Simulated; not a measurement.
# Elastic response of glassy CaAl2SiO6 (160 atoms): runs compared

How stiff is glassy CaAl2SiO6 (160 atoms)?

Computed with an electronic-structure code: Kohn-Sham DFT, PBE, PAW (set soft_2), plane waves.

### 1. The cell as built

The cell holds 160 atoms: 32 Al, 16 Ca, 96 O and 16 Si. Its edges and angles: a = 12.599 Å, b = 12.599 Å, c = 12.599 Å, α = 90.0°, β = 90.0°, γ = 90.0°. 160 atoms (32 Al, 16 Ca, 96 O, 16 Si) placed at random at 2.9 g/cm³, melted at 4500 K for 20 ps at fixed volume with the Morse and Coulomb pair potential with partial charges (Pedone, Malavasi, Menziani, Cormack and Segre, J. Phys. Chem. B 110, 11780 (2006)). Quenched from 4500 K to 300 K at 20 K/ps and fixed volume, held 5 ps.

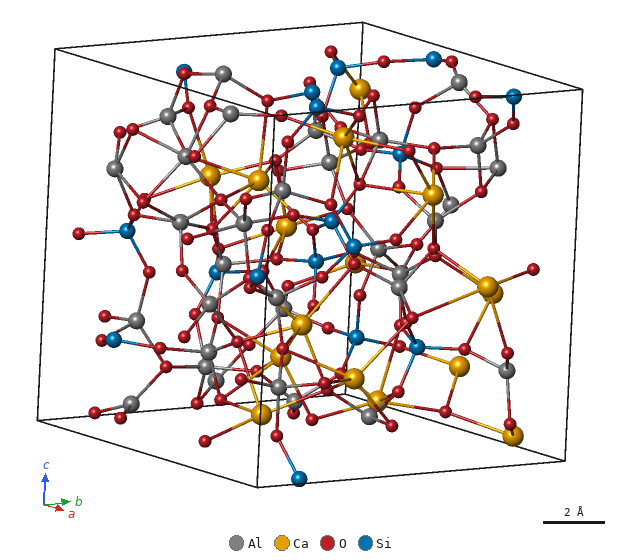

The cell as built. Some periodic images of atoms are drawn too.

What the set-up can't give: The quench rate of 20 K/ps is many orders above laboratory rates, so the cell is likely richer in defects and strain than a real sample. The starting topology of bonds comes from the classical model, and needn't be the one that DFT or experiment would give. Only the Γ point is sampled.

### 2. The reference run

The reference is a single point at the end of the relaxation.

Every strained cell starts from the geometry of this run, and its atoms are relaxed with the cell held.

Its input, with most atom lines left out:

```yaml
crystal:
  lattice:
    - [12.93957, 0.08616, 0.18419]
    - [0.08616, 12.7006, -0.05412]
    - [0.18419, -0.05412, 12.25361]
  atoms:
    - { symbol: Al, position: [0.78657, 0.82695, 0.81138] }
    - { symbol: Al, position: [0.31921, 0.63729, 0.78316] }
    - { symbol: Al, position: [0.89644, 0.13306, 0.24139] }
    - { symbol: Al, position: [0.41796, 0.23951, 0.25158] }
    - { symbol: Al, position: [0.85437, 0.13518, 0.7589] }
    - { symbol: Al, position: [0.16249, 0.79489, 0.67829] }
    - { symbol: Al, position: [0.29034, 0.36974, 0.44613] }
    [... atom lines 8 to 160 left out ...]
kpoints:
  mp_grid: { grid: [1, 1, 1] }
hamiltonian:
  xc: pbe
scf:
  occupations: { method: gaussian, width: 0.025 }
output:
  forces: true
  stress: true
  populations: true
  dos:
    method: { smearing: { sigma: 0.1 } }
    de: 0.1
    projected: { site_lists: { Al: [Al], Ca: [Ca], O: [O], Si: [Si] } }
  eigenvalues: true
  write_density: true
  write_potential: true
  volumetric_format: npy
```

- free energy per atom: -694.6373 eV/atom
- r.m.s. force component: 0.00964 eV/Å
- pressure: 0.01016 GPa

Filled and empty levels are parted by 3.48 eV (at Γ alone); a semilocal functional tends to put such gaps too low. In a disordered cell it changes from sample to sample, and tail or defect levels can set it.

### 3. The runs

Each row is one run, on 4 threads of Arm Neoverse V1, shared host. The free energy is the program's total, comparable only between runs with the same functional, potentials and atoms.

```
                                 run  atoms                outcome  ionic steps, all passes  free energy (eV)     time  host memory (GiB)
           Single point at the start    160              converged                        -       -111127.628     37 s                3.2
              Cell and atoms relaxed    160              converged                       23       -111141.962   16 min                3.3
Single point at the relaxed geometry    160              converged                        -       -111141.962     71 s                3.3
                         Volume -3 %    160              converged                        9       -111141.449  7.1 min                3.2
                         Volume +3 %    160              converged                        9       -111141.512  7.7 min                3.3
                         Volume -6 %    160  cut at the time limit                       12       -111139.882  9.8 min                3.1
                         Volume +6 %    160  cut at the time limit                        7       -111140.189  6.9 min                3.4
                        Volume -10 %    160  cut at the time limit                        7       -111135.753  5.4 min                3.0
```

In some runs the program notes that the SCF threshold is loose for the stress.

### 4. Pressure against volume

Atoms are relaxed at each volume, in the scaled cell.

```
volume change (%)  volume (Å³/atom)  energy change (meV/atom)  pressure (GPa)  largest move on relaxing (Å)  bonds  gap (eV)
               -3            12.205                      3.21            2.80                          0.18    306                3.58
               +0            12.583                      0.00            0.01                             -    302                3.48
               +3            12.960                      2.82           -2.41                          0.16    299                3.38
```

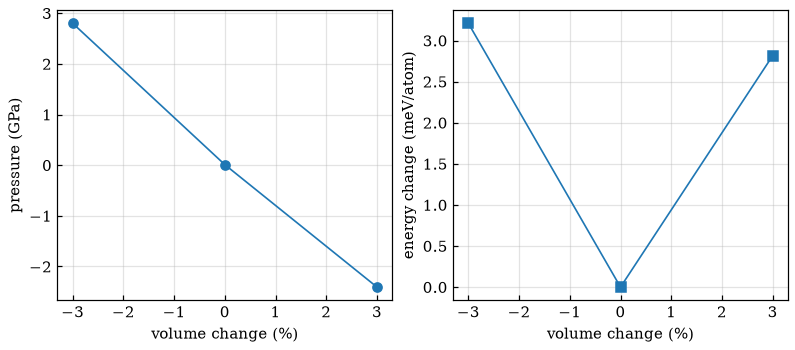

Pressure and energy against volume.

### 5. Findings

The bulk modulus, from the slope of pressure against ln V over the three points nearest the relaxed volume, is 86.8 GPa. The count of bonds runs from 299 to 306 over the series, so at some points contacts cross the cutoffs. The gap goes from 3.58 eV at the smallest volume to 3.38 eV at the largest, -3.3 eV per unit of ln V by a straight line, on the run's k-points.

Caveats: Strains are finite and relaxations stop at the force tolerance of the input, which can leave moduli too stiff; they are those of a static cell at zero temperature. Volumes are changed with the cell's shape held, so in an anisotropic solid the modulus lies over the one under free hydrostatic load. The program notes that the SCF threshold of the relaxations is loose for the stress.

The DFT runs together took 54 min of wall time.

[Logs are printed without paths, hosts, clocks, repeated set-up lines and the standing remarks that a program may print on its own settings, such as how far it seeks lower states.]

[Hosts, paths, dates, database ids (printed as entryN), source tags and the programs' standing remarks are cut or masked in the printed files.]
